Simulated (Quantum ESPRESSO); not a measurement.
# Angle-resolved view of the (211) face of fcc Al (24-atom slab)

Wanted: the bands by layer, the work function or ionisation potential, and valence spectra of the (211) face of fcc Al (24-atom slab).

Calculated with Quantum ESPRESSO 7.5; DFT, PBEsol, plane waves, ultrasoft GBRV pseudopotentials, scalar-relativistic.

## Step 1: Starting point

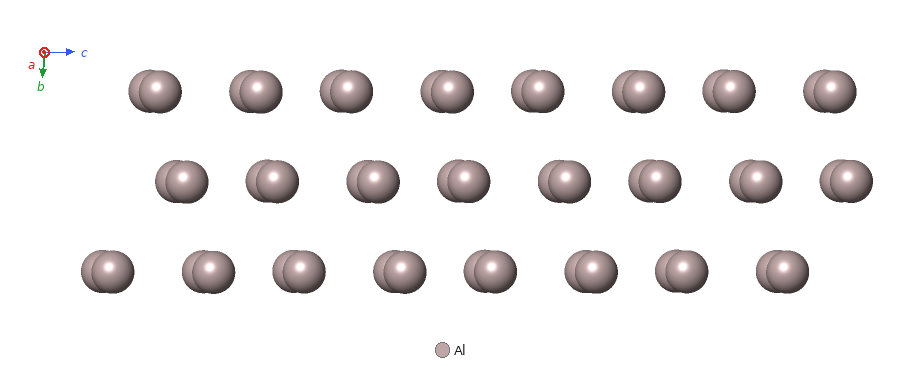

The cell as given, from the side, with the c axis across the page (aluminium light grey). 2×1×1 cells are drawn.

The cell holds 24 atoms: 24 Al. Its edges and angles: a = 2.864 Å, b = 9.055 Å, c = 35.012 Å, α = 90.0°, β = 90.0°, γ = 129.2°. It derives from Al. How the cell was made: stoichiometric; both faces alike. Regions: L1, 1 atom (1 Al); L2, 1 atom (1 Al); L3, 1 atom (1 Al); mid, 4 atoms (4 Al); rest, 17 atoms (17 Al). Vacuum lies along c.

## Step 2: Relaxation

Levels and vacuum steps follow bond lengths, so the atoms are relaxed first. 10 atoms are held to stand for the bulk.

Input file relax.in:

```
&control
  calculation = 'relax'
  prefix = 'pes'
  outdir = './tmp'
  pseudo_dir = './pp'
  tprnfor = .true.
  nstep = 45
  forc_conv_thr = 0.00117
/
&system
  ibrav = 0
  nat = 24
  ntyp = 1
  ecutwfc = 40.0
  ecutrho = 200.0
  occupations = 'smearing'
  nbnd = 54
  smearing = 'fd'
  degauss = 0.00367
/
&electrons
  conv_thr = 1.4e-07
  mixing_beta = 0.3
  electron_maxstep = 120
  mixing_mode = 'local-TF'
/
&ions
/
ATOMIC_SPECIES
Al 26.9815 al_pbesol_v1.uspp.F.UPF
CELL_PARAMETERS angstrom
 2.863506692 0.000000000 0.000000000
 -5.727013384 7.014130271 0.000000000
 0.000000000 0.000000000 35.012333135
ATOMIC_POSITIONS crystal
Al 0.041666667 0.520833333 0.771509086
Al 0.875000000 0.187500000 0.747899600
Al 0.708333333 0.854166667 0.724290115
Al 0.541666667 0.520833333 0.700680629
Al 0.375000000 0.187500000 0.677071143
Al 0.208333333 0.854166667 0.653461657
Al 0.041666667 0.520833333 0.629852172
Al 0.875000000 0.187500000 0.606242686 0 0 0
Al 0.708333333 0.854166667 0.582633200 0 0 0
Al 0.541666667 0.520833333 0.559023714 0 0 0
Al 0.375000000 0.187500000 0.535414229 0 0 0
Al 0.208333333 0.854166667 0.511804743 0 0 0
Al 0.041666667 0.520833333 0.488195257 0 0 0
Al 0.875000000 0.187500000 0.464585771 0 0 0
Al 0.708333333 0.854166667 0.440976286 0 0 0
Al 0.541666667 0.520833333 0.417366800 0 0 0
Al 0.375000000 0.187500000 0.393757314 0 0 0
Al 0.208333333 0.854166667 0.370147828
Al 0.041666667 0.520833333 0.346538343
Al 0.875000000 0.187500000 0.322928857
Al 0.708333333 0.854166667 0.299319371
Al 0.541666667 0.520833333 0.275709885
Al 0.375000000 0.187500000 0.252100400
Al 0.208333333 0.854166667 0.228490914
K_POINTS automatic
14 14 1 0 0 0
```

Command:

```sh
OMP_NUM_THREADS=1 mpirun -n 4 pw.x -nk 4 -in relax.in > relax.out
```

The log of the run:

```text
Program PWSCF v.7.5 starts

     This program is part of the open-source Quantum ESPRESSO suite
     for quantum simulation of materials; please cite
         "P. Giannozzi et al., J. Phys.:Condens. Matter 21 395502 (2009);
         "P. Giannozzi et al., J. Phys.:Condens. Matter 29 465901 (2017);
         "P. Giannozzi et al., J. Chem. Phys. 152 154105 (2020);
          URL
     in publications or presentations arising from this work. More details at

     Parallel version (MPI & OpenMP), running on       4 processor cores
     Number of MPI processes:                 4
     Threads/MPI process:                     1

     MPI processes distributed on     1 nodes
     201022 MiB available memory on the printing compute node when the environment starts

     Current dimensions of program PWSCF are:
     Max number of different atomic species (ntypx) = 10
     Max number of k-points (npk) =  40000
     Max angular momentum in pseudopotentials (lmaxx) =  4
     Message from routine setup:
     using ibrav=0 with symmetry is DISCOURAGED, use correct ibrav instead

     K-points division:     npool     =       4
     Subspace diagonalization in iterative solution of the eigenvalue problem:
     a serial algorithm will be used

     G-vector sticks info
     --------------------
     sticks:   dense  smooth     PW     G-vecs:    dense   smooth      PW
     Sum        1147     909    307               226607   162083   30539

     Using Slab Decomposition

     bravais-lattice index     =            0
     lattice parameter (alat)  =       5.4112  a.u.
     unit-cell volume          =    4745.5842 (a.u.)^3
     number of atoms/cell      =           24
     number of atomic types    =            1
     number of electrons       =        72.00
     number of Kohn-Sham states=           54
     kinetic-energy cutoff     =      40.0000  Ry
     charge density cutoff     =     200.0000  Ry
     scf convergence threshold =      1.4E-07
     mixing beta               =       0.3000
     number of iterations used =            8  local-TF  mixing
     energy convergence thresh.=      1.0E-04
     force convergence thresh. =      1.2E-03
     Exchange-correlation= SLA  PW   PSX  PSC
                           (   1   4  10   8   0   0   0)
     nstep                     =           45

     celldm(1)=   5.411243  celldm(2)=   0.000000  celldm(3)=   0.000000
     celldm(4)=   0.000000  celldm(5)=   0.000000  celldm(6)=   0.000000

     crystal axes: (cart. coord. in units of alat)
               a(1) = (   1.000000   0.000000   0.000000 )
               a(2) = (  -2.000000   2.449490   0.000000 )
               a(3) = (   0.000000   0.000000  12.227083 )

     reciprocal axes: (cart. coord. in units 2 pi/alat)
               b(1) = (  1.000000  0.816497 -0.000000 )
[...]
internal energy E=F+TS    =    -159.72659835 Ry

     The total energy is F=E-TS. E is the sum of the following terms:
     one-electron contribution =   -1791.92534774 Ry
     hartree contribution      =     918.12445827 Ry
     xc contribution           =    -101.39409852 Ry
     ewald contribution        =     815.46838964 Ry

     convergence has been achieved in   4 iterations

[...]
Forces acting on atoms (cartesian axes, Ry/au):

[...]
atom   23 type  1   force =     0.00000000   -0.00259686    0.00272332
     atom   24 type  1   force =     0.00000000    0.00286913    0.00754401

     Total force =     0.019220     Total SCF correction =     0.000148
     Energy error            =      4.1E-04 Ry
     Gradient error          =      8.4E-03 Ry/Bohr

     number of scf cycles    =   2
     number of bfgs steps    =   1

     energy             old  =    -159.7328703607 Ry
     energy             new  =    -159.7332780250 Ry

     CASE: energy            _new < energy            _old

     WARNING: bfgs curvature condition failed, Theta= 0.856
     new trust radius        =       0.0103648444 bohr
     new conv_thr            =       0.0000000057 Ry

ATOMIC_POSITIONS (crystal)
[...]
Al               0.5416666670        0.5208333330        0.4173668000    0   0   0
Al               0.3750000000        0.1875000000        0.3937573140    0   0   0
[...]
Al               0.3741142496        0.1870571248        0.2521892030
Al               0.2093028324        0.8546514167        0.2287428826

     XML data file
     NEW-OLD atomic charge density approx. for the potential

[...]
per-process dynamical memory:   494.5 Mb

     Self-consistent Calculation

[...]
Threshold (ethr) on eigenvalues was too large:
     Diagonalizing with lowered threshold

[...]
total energy              =    -159.73369824 Ry
     estimated scf accuracy    <       0.00000013 Ry

     iteration #  5     ecut=    40.00 Ry     beta= 0.30
     Davidson diagonalization with overlap
     ethr =  1.77E-10,  avg # of iterations =  1.7

     negative rho (up, down):  6.054E-04 0.000E+00

     total cpu time spent up to now is     1190.4 secs

     total energy              =    -159.73369824 Ry
     estimated scf accuracy    <       0.00000002 Ry

     iteration #  6     ecut=    40.00 Ry     beta= 0.30
     Davidson diagonalization with overlap
     ethr =  3.30E-11,  avg # of iterations =  2.8

     negative rho (up, down):  6.025E-04 0.000E+00

     total cpu time spent up to now is     1240.8 secs

     End of self-consistent calculation

[...]
k = 0.1429-0.0292 0.0000 ( 20345 PWs)   bands (ev):

[...]
k = 0.1429-0.0000 0.0000 ( 20369 PWs)   bands (ev):

[...]
4.9558   5.0376   5.2779   5.3692   5.5998   5.8042

          k = 0.2143 0.2041 0.0000 ( 20284 PWs)   bands (ev):

[...]
5.0688   5.1137   5.1625   5.4394   5.5614   5.9152

          k = 0.2143 0.2624 0.0000 ( 20289 PWs)   bands (ev):

[...]
2.2034   2.5484   2.6251   2.7668   2.9338   3.1649   3.4848   3.6012
     3.7095   3.9675   4.0431   4.1521   4.2390   4.5690   4.6968   4.8348
[key lines of the parts left out:]
the Fermi energy is     2.6002 ev
```

Elapsed: 26 min, on 4 MPI ranks of Arm Neoverse V2, shared host.

The run was cut off at the time limit before the relaxation met all its tests.

(Part 1 of 4 ends here.)

[Logs are printed without paths, hosts, clocks, repeated set-up lines and the standing remarks that a program may print on its own settings, such as how far it seeks lower states.]

[Hosts, paths, dates, database ids (printed as entryN), source tags and the programs' standing remarks are cut or masked in the printed files.]

[Maps of the electrostatic potential energy from the unnamed code leave out the sawtooth potential of an applied field or a dipole correction, so their vacuum need not be flat; work functions include it.]
